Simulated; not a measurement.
## Run report: C2H4AlBO, molecular dynamics

System: C2H4AlBO, SMILES BC#C[O][AlH2].
Method: RKS PBE-d3bjatm/6-31G*.

The geometry comes from this level: PBE0-D4/def2-TZVP. Figures and captions count atoms from 1; the log counts them from 0 in places.

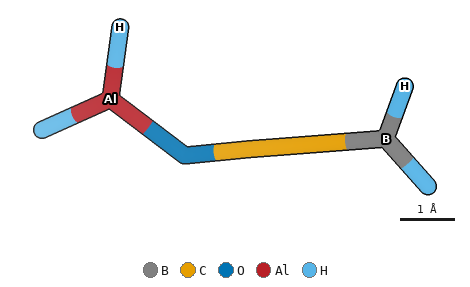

*The structure as given in the input (stick view, seen at a tilt). Sticks mark near contacts.*

## Input
```yaml
crystal:
  periodic: [false, false, false]
  atoms:
    - {symbol: B, position_ang: [-2.047032, 1.541565, 0.601884]}
    - {symbol: C, position_ang: [-0.844064, 0.868553, 0.048711]}
    - {symbol: C, position_ang: [0.141130, 0.316304, -0.403795]}
    - {symbol: O, position_ang: [1.174177, -0.240380, -0.897780]}
    - {symbol: Al, position_ang: [2.018705, -1.689035, -0.443347]}
    - {symbol: H, position_ang: [-2.641488, 1.059922, 1.522871]}
    - {symbol: H, position_ang: [-2.433232, 2.573068, 0.133160]}
    - {symbol: H, position_ang: [3.250841, -1.983583, -1.368409]}
    - {symbol: H, position_ang: [1.469463, -2.492714, 0.789606]}
basis:
  gaussian: {orbitals: "6-31G*"}
hamiltonian: {xc: {name: PBE}, dispersion: d3bjatm}
md: {timestep: 0.5 fs, n_steps: 20, ensemble: nvt_langevin, temperature: 700, initial_velocities: maxwell_boltzmann, friction: 0.01, seed: 42}
```

Launched with:
```bash
dft run in.yaml --threads 2 --pin off --events-out ev --progress --plain --max-ram 4352MiB
```

## The program's output
```
Functional definition: PBE
  name "PBE"
  cite "Perdew, Burke & Ernzerhof, Phys. Rev. Lett. 77, 3865 (1996) doi:10.1103/PhysRevLett.77.3865"
  parent pbe
  parameter kappa = 0.804
  parameter beta = 0.06672455060314922
  exchange = pbe_x(kappa = kappa, mu = beta*pi^2/3)
  correlation = pbe_c(beta = beta)
982 factors; their error is unknown
mean field evaluation 1: about -11440.3288 eV, gradient 5.4e1 eV
mean field evaluation 2: about -11411.1481 eV, gradient 1.0e2 eV
mean field evaluation 4: about -11446.7360 eV, gradient 1.5e1 eV
mean field evaluation 8: about -11447.2925 eV, gradient 7.8e-2 eV
mean field evaluation 16: about -11447.2443 eV, gradient 5.8e-5 eV
mean field -11447.24426912 eV, -420.6784676691 hartree, gradient 5.8e-5 eV, S^2 0.000000; 0 other end points of the search recorded, 0 dependent functions left out
the calculation of the forces begins
reference -11447.24431813 eV, -420.6784694703 hartree; 21, 21 occupied and 66, 66 virtual orbitals, 982 factors
md step     0: t =     0.00 fs  T =   622.2 K  F+E_penalty+E_count = -11447.39330463 eV  E_kin = 0.723856 eV  (27 SCF iters)
these checks for a lower state are left out or cut short: starts, cluster_reference, orbital_swaps, neighbouring_geometries, increment
982 factors; their error is unknown
mean field -11447.21003398 eV, -420.6772095510 hartree, gradient 1.9e-5 eV, S^2 0.000000; 0 other end points of the search recorded, 0 dependent functions left out
[... from here on the field's lines of each further geometry are left out, up to the last ...]
md step     1: t =     0.50 fs  T =   550.5 K  F+E_penalty+E_count = -11447.35911401 eV  E_kin = 0.640386 eV  (31 SCF iters)
md step     2: t =     1.00 fs  T =   507.1 K  F+E_penalty+E_count = -11447.30141943 eV  E_kin = 0.589876 eV  (31 SCF iters)
md step     3: t =     1.50 fs  T =   411.9 K  F+E_penalty+E_count = -11447.22991978 eV  E_kin = 0.479216 eV  (31 SCF iters)
md step     4: t =     2.00 fs  T =   390.9 K  F+E_penalty+E_count = -11447.15759786 eV  E_kin = 0.454748 eV  (31 SCF iters)
md step     5: t =     2.50 fs  T =   326.1 K  F+E_penalty+E_count = -11447.09804739 eV  E_kin = 0.379390 eV  (31 SCF iters)
md step     6: t =     3.00 fs  T =   304.1 K  F+E_penalty+E_count = -11447.06785395 eV  E_kin = 0.353829 eV  (31 SCF iters)
md step     7: t =     3.50 fs  T =   304.0 K  F+E_penalty+E_count = -11447.06441803 eV  E_kin = 0.353650 eV  (31 SCF iters)
md step     8: t =     4.00 fs  T =   279.5 K  F+E_penalty+E_count = -11447.07734060 eV  E_kin = 0.325118 eV  (31 SCF iters)
md step     9: t =     4.50 fs  T =   322.5 K  F+E_penalty+E_count = -11447.10270214 eV  E_kin = 0.375129 eV  (32 SCF iters)
md step    10: t =     5.00 fs  T =   391.4 K  F+E_penalty+E_count = -11447.12790208 eV  E_kin = 0.455319 eV  (31 SCF iters)
md step    11: t =     5.50 fs  T =   434.1 K  F+E_penalty+E_count = -11447.14226908 eV  E_kin = 0.505048 eV  (31 SCF iters)
md step    12: t =     6.00 fs  T =   420.9 K  F+E_penalty+E_count = -11447.14427408 eV  E_kin = 0.489657 eV  (31 SCF iters)
md step    13: t =     6.50 fs  T =   399.6 K  F+E_penalty+E_count = -11447.13471068 eV  E_kin = 0.464884 eV  (31 SCF iters)
md step    14: t =     7.00 fs  T =   398.4 K  F+E_penalty+E_count = -11447.11707447 eV  E_kin = 0.463461 eV  (31 SCF iters)
md step    15: t =     7.50 fs  T =   403.1 K  F+E_penalty+E_count = -11447.09505851 eV  E_kin = 0.468997 eV  (31 SCF iters)
md step    16: t =     8.00 fs  T =   390.7 K  F+E_penalty+E_count = -11447.07665981 eV  E_kin = 0.454574 eV  (31 SCF iters)
md step    17: t =     8.50 fs  T =   371.5 K  F+E_penalty+E_count = -11447.07055588 eV  E_kin = 0.432179 eV  (28 SCF iters)
md step    18: t =     9.00 fs  T =   410.2 K  F+E_penalty+E_count = -11447.07904944 eV  E_kin = 0.477215 eV  (31 SCF iters)
md step    19: t =     9.50 fs  T =   415.9 K  F+E_penalty+E_count = -11447.09826825 eV  E_kin = 0.483829 eV  (31 SCF iters)
the calculation of the forces begins
reference -11446.97771768 eV, -420.6686720846 hartree; 21, 21 occupied and 66, 66 virtual orbitals, 982 factors
982 factors; their error is unknown
mean field evaluation 192: about -11446.9777 eV, gradient 1.2e-3 eV
mean field -11446.97766847 eV, -420.6686702760 hartree, gradient 2.2e-5 eV, S^2 0.000000; 1 other end points of the search recorded, 0 dependent functions left out
the calculation of the forces begins
reference -11446.97771768 eV, -420.6686720846 hartree; 21, 21 occupied and 66, 66 virtual orbitals, 982 factors
md step    20: t =    10.00 fs  T =   508.9 K  F+E_penalty+E_count = -11447.12592801 eV  E_kin = 0.591968 eV  (29 SCF iters)
```

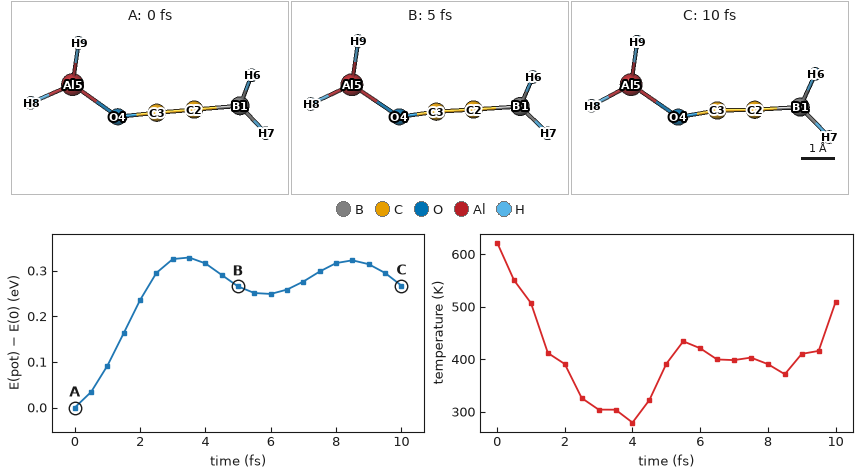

*Frames of the molecular dynamics (ball-and-stick, seen at a tilt) above the curves, on which the letters mark them.*

The trajectory kept here has 21 frames over 10 fs. The temperature starts at 622 K, ranges from 279 to 622 K and averages 413 K over the second half. The potential energy ends 0.267 eV above its first value. After an unweighted best fit of the last frame on the first, the root-mean-square displacement is 0.10 Å, and H7 has moved furthest (0.16 Å).

```
Total energy: -11447.12597722 eV, -420.6741205222 hartree
Atom 0 at    -2.016483     1.612042     0.533587 Å, force    -2.483388     1.383918     2.350986 eV/Å
Atom 1 at    -0.823525     0.918690     0.092785 Å, force    -0.288997     0.111613    -0.389319 eV/Å
Atom 2 at     0.120582     0.288620    -0.371627 Å, force     1.054369    -0.278713    -0.150646 eV/Å
Atom 3 at     1.194121    -0.209250    -0.876184 Å, force     0.185351    -0.383910    -0.104297 eV/Å
Atom 4 at     2.023860    -1.739313    -0.461402 Å, force    -0.024148     0.014403    -0.218090 eV/Å
Atom 5 at    -2.781362     1.100001     1.488868 Å, force     1.016920     0.486682    -1.489315 eV/Å
Atom 6 at    -2.369091     2.827575     0.284951 Å, force     0.599555    -1.452253    -0.134138 eV/Å
Atom 7 at     3.246792    -1.942440    -1.500623 Å, force    -0.249736    -0.034738     0.357269 eV/Å
Atom 8 at     1.393895    -2.608451     0.742655 Å, force     0.190075     0.152998    -0.222450 eV/Å
Dipole moment:     0.729574    -0.699754    -0.134850 e Å
```

## Trajectory as extended XYZ (Å, eV, eV/Å), 11 of the 21 frames kept, from step=0 to step=20
```
9
Properties=species:S:1:pos:R:3:forces:R:3 step=0 time_fs=0.0 energy=-11447.39330 temperature=622.2
B    -2.0470    1.5416    0.6019    0.0883  -0.0433  -0.0381
C    -0.8441    0.8686    0.0487   -1.5007   0.8720   0.6597
C     0.1411    0.3163   -0.4038    0.6839  -0.4885  -0.2219
O     1.1742   -0.2404   -0.8978    0.6143   0.1722  -0.7303
Al    2.0187   -1.6890   -0.4433    0.2647  -0.4859   0.1687
H    -2.6415    1.0599    1.5229   -0.1443  -0.0887   0.1978
H    -2.4332    2.5731    0.1332   -0.1013   0.2239  -0.0882
H     3.2508   -1.9836   -1.3684    0.1959  -0.0296  -0.1614
H     1.4695   -2.4927    0.7896   -0.1009  -0.1323   0.2136
9
Properties=species:S:1:pos:R:3:forces:R:3 step=2 time_fs=1.0 energy=-11447.30142 temperature=507.1
B    -2.0478    1.5519    0.5954    1.1082  -0.7447  -0.3444
C    -0.8346    0.8657    0.0498   -2.1388   1.2611   0.8764
C     0.1442    0.3109   -0.4044   -0.0350  -0.0638   0.1373
O     1.1646   -0.2318   -0.8900    1.8154  -0.6618  -1.1451
Al    2.0198   -1.6930   -0.4447    0.0294  -0.4040   0.2569
H    -2.6360    1.0825    1.4802   -0.6049  -0.5333   0.9184
H    -2.4224    2.5604    0.1711   -0.3616   1.1589  -0.5780
H     3.2456   -1.9886   -1.3801    0.1819  -0.0145  -0.1377
H     1.4479   -2.5120    0.7913    0.0054   0.0021   0.0163
9
Properties=species:S:1:pos:R:3:forces:R:3 step=4 time_fs=2.0 energy=-11447.15760 temperature=390.9
B    -2.0470    1.5604    0.5887    1.8462  -1.1949  -0.5924
C    -0.8265    0.8648    0.0513   -2.5615   1.5258   0.9930
C     0.1470    0.3063   -0.4044   -0.8570   0.4034   0.5376
O     1.1563   -0.2236   -0.8828    2.9805  -1.4427  -1.5625
Al    2.0202   -1.6973   -0.4462   -0.0872  -0.3568   0.2617
H    -2.6329    1.1006    1.4484   -0.9827  -0.9027   1.4676
H    -2.4156    2.5599    0.2042   -0.5224   1.8286  -0.9050
H     3.2438   -1.9942   -1.3988    0.0866   0.0176  -0.0510
H     1.4310   -2.5322    0.7928    0.0975   0.1218  -0.1492
9
Properties=species:S:1:pos:R:3:forces:R:3 step=6 time_fs=3.0 energy=-11447.06785 temperature=304.1
B    -2.0438    1.5670    0.5823    2.0199  -1.1070  -0.7344
C    -0.8189    0.8656    0.0536   -2.9035   1.7360   1.0808
C     0.1482    0.3014   -0.4036   -1.4789   0.7532   0.8470
O     1.1507   -0.2168   -0.8762    3.9129  -2.0589  -1.9006
Al    2.0206   -1.7019   -0.4474   -0.1173  -0.3147   0.1887
H    -2.6393    1.1130    1.4282   -1.1242  -1.0733   1.6409
H    -2.4147    2.5785    0.2285   -0.4366   1.8155  -0.9342
H     3.2432   -1.9938   -1.4226   -0.0345   0.0468   0.0654
H     1.4186   -2.5513    0.7906    0.1623   0.2024  -0.2535
9
Properties=species:S:1:pos:R:3:forces:R:3 step=8 time_fs=4.0 energy=-11447.07734 temperature=279.5
B    -2.0395    1.5738    0.5761    1.5903  -0.5723  -0.6145
C    -0.8137    0.8687    0.0574   -2.9721   1.7792   1.0509
C     0.1485    0.2970   -0.4009   -1.8921   0.9854   1.0567
O     1.1491   -0.2110   -0.8716    4.4231  -2.4117  -2.0679
Al    2.0217   -1.7065   -0.4482   -0.1103  -0.2830   0.1001
H    -2.6547    1.1230    1.4241   -0.9573  -0.9842   1.3616
H    -2.4174    2.6177    0.2442   -0.1402   1.1559  -0.7411
H     3.2462   -1.9915   -1.4424   -0.1480   0.0701   0.1763
H     1.4095   -2.5694    0.7859    0.2066   0.2605  -0.3220
9
Properties=species:S:1:pos:R:3:forces:R:3 step=10 time_fs=5.0 energy=-11447.12790 temperature=391.4
B    -2.0348    1.5797    0.5685    0.7117   0.0412  -0.0990
C    -0.8120    0.8741    0.0623   -2.6663   1.5995   0.8445
C     0.1477    0.2928   -0.3972   -2.1863   1.1660   1.2127
O     1.1507   -0.2061   -0.8685    4.5348  -2.5244  -2.0766
Al    2.0223   -1.7112   -0.4492   -0.0838  -0.2788   0.0416
H    -2.6741    1.1242    1.4369   -0.5071  -0.6604   0.6899
H    -2.4235    2.6672    0.2540    0.2011   0.2552  -0.4952
H     3.2493   -1.9880   -1.4620   -0.2565   0.0838   0.2833
H     1.4028   -2.5826    0.7872    0.2523   0.3181  -0.4012
9
Properties=species:S:1:pos:R:3:forces:R:3 step=12 time_fs=6.0 energy=-11447.14427 temperature=420.9
B    -2.0295    1.5855    0.5597   -0.3344   0.5807   0.6512
C    -0.8122    0.8822    0.0678   -2.1080   1.2556   0.5272
C     0.1459    0.2897   -0.3941   -2.2922   1.2671   1.2883
O     1.1553   -0.2022   -0.8669    4.2852  -2.4371  -1.9351
Al    2.0230   -1.7165   -0.4508   -0.0620  -0.2684   0.0031
H    -2.7028    1.1182    1.4576    0.0674  -0.2474  -0.1420
H    -2.4255    2.7230    0.2642    0.4916  -0.5955  -0.2919
H     3.2512   -1.9820   -1.4804   -0.3386   0.0828   0.3706
H     1.3987   -2.5921    0.7908    0.2911   0.3622  -0.4713
9
Properties=species:S:1:pos:R:3:forces:R:3 step=14 time_fs=7.0 energy=-11447.11707 temperature=398.4
B    -2.0241    1.5916    0.5513   -1.2280   0.9772   1.3226
C    -0.8137    0.8907    0.0740   -1.6049   0.9486   0.2501
C     0.1413    0.2884   -0.3905   -1.8212   1.0706   1.1025
O     1.1620   -0.2013   -0.8667    3.5670  -2.0970  -1.5981
Al    2.0234   -1.7221   -0.4521   -0.0486  -0.2497  -0.0323
H    -2.7319    1.1077    1.4765    0.5342   0.0962  -0.8000
H    -2.4226    2.7721    0.2731    0.6711  -1.1955  -0.1692
H     3.2523   -1.9736   -1.4939   -0.3843   0.0692   0.4292
H     1.3942   -2.6012    0.7896    0.3147   0.3805  -0.5049
9
Properties=species:S:1:pos:R:3:forces:R:3 step=16 time_fs=8.0 energy=-11447.07666 temperature=390.7
B    -2.0200    1.5973    0.5429   -1.9097   1.3063   1.8525
C    -0.8168    0.8997    0.0806   -1.0535   0.6083  -0.0378
C     0.1353    0.2876   -0.3851   -1.0481   0.7237   0.7750
O     1.1710   -0.2022   -0.8686    2.5438  -1.5908  -1.1355
Al    2.0234   -1.7277   -0.4538   -0.0078  -0.2012  -0.1049
H    -2.7547    1.0992    1.4908    0.8302   0.3254  -1.2290
H    -2.4130    2.8111    0.2813    0.7482  -1.5697  -0.1142
H     3.2543   -1.9601   -1.5042   -0.4118   0.0428   0.4729
H     1.3917   -2.6077    0.7813    0.3087   0.3552  -0.4790
9
Properties=species:S:1:pos:R:3:forces:R:3 step=18 time_fs=9.0 energy=-11447.07905 temperature=410.2
B    -2.0170    1.6043    0.5368   -2.3119   1.4485   2.1967
C    -0.8199    0.9093    0.0868   -0.6228   0.3299  -0.2458
C     0.1284    0.2878   -0.3787   -0.0315   0.2429   0.3300
O     1.1816   -0.2054   -0.8718    1.3717  -0.9959  -0.6185
Al    2.0238   -1.7333   -0.4567   -0.0063  -0.1116  -0.1621
H    -2.7706    1.0985    1.4971    0.9814   0.4425  -1.4485
H    -2.3931    2.8294    0.2854    0.7110  -1.6393  -0.1115
H     3.2520   -1.9488   -1.5050   -0.3565   0.0054   0.4398
H     1.3923   -2.6105    0.7647    0.2651   0.2775  -0.3801
9
Properties=species:S:1:pos:R:3:forces:R:3 step=20 time_fs=10.0 energy=-11447.12593 temperature=508.9
B    -2.0165    1.6120    0.5336   -2.4834   1.3839   2.3510
C    -0.8235    0.9187    0.0928   -0.2890   0.1116  -0.3893
C     0.1206    0.2886   -0.3716    1.0544  -0.2787  -0.1506
O     1.1941   -0.2092   -0.8762    0.1854  -0.3839  -0.1043
Al    2.0239   -1.7393   -0.4614   -0.0241   0.0144  -0.2181
H    -2.7814    1.1000    1.4889    1.0169   0.4867  -1.4893
H    -2.3691    2.8276    0.2850    0.5996  -1.4523  -0.1341
H     3.2468   -1.9424   -1.5006   -0.2497  -0.0347   0.3573
H     1.3939   -2.6085    0.7427    0.1901   0.1530  -0.2225
```

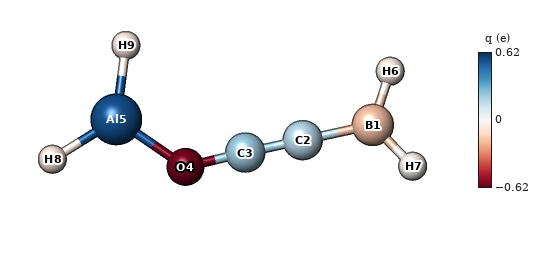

*Mulliken charges, as the colour of each atom (ball-and-stick view, seen at a tilt; atoms are numbered from 1 in the order of the input).*

By element: B −0.18, C +0.17 to +0.23, O −0.59, Al +0.54 and H −0.06 to −0.02 e.

## Results in brief

| quantity | value |
| --- | --- |
| outcome | finished |
| mean temperature over the second half | 413 K |
| trajectory | 20 steps, 10 fs |
| ensemble | nvt_langevin |
| temperature in the input | 700 K |
| time step | 0.5 fs |
| potential energy (last step) | −11447.1260 eV |
| mean-field energy (last step) | −11446.9777 eV |
| dispersion energy (last step) | −0.1483 eV |
| SCF solution under orbital rotations (last step) | stable |
| largest force (length of the vector) (last step) | 3.689 eV/Å |
| dipole moment (last step) | 4.90 D |
| hardware | 2 threads of Arm Neoverse V1, 23 GiB of memory available, shared host |
| wall time | 31 s (CPU time 59 s) |
| peak memory | 0.48 GiB |

So short a trajectory is not equilibrated. The logged temperature at the start can lie below the typed one, since it is counted over all degrees of freedom. The mean temperature stays far from the 700 K of the thermostat over the second half: the run isn't equilibrated.
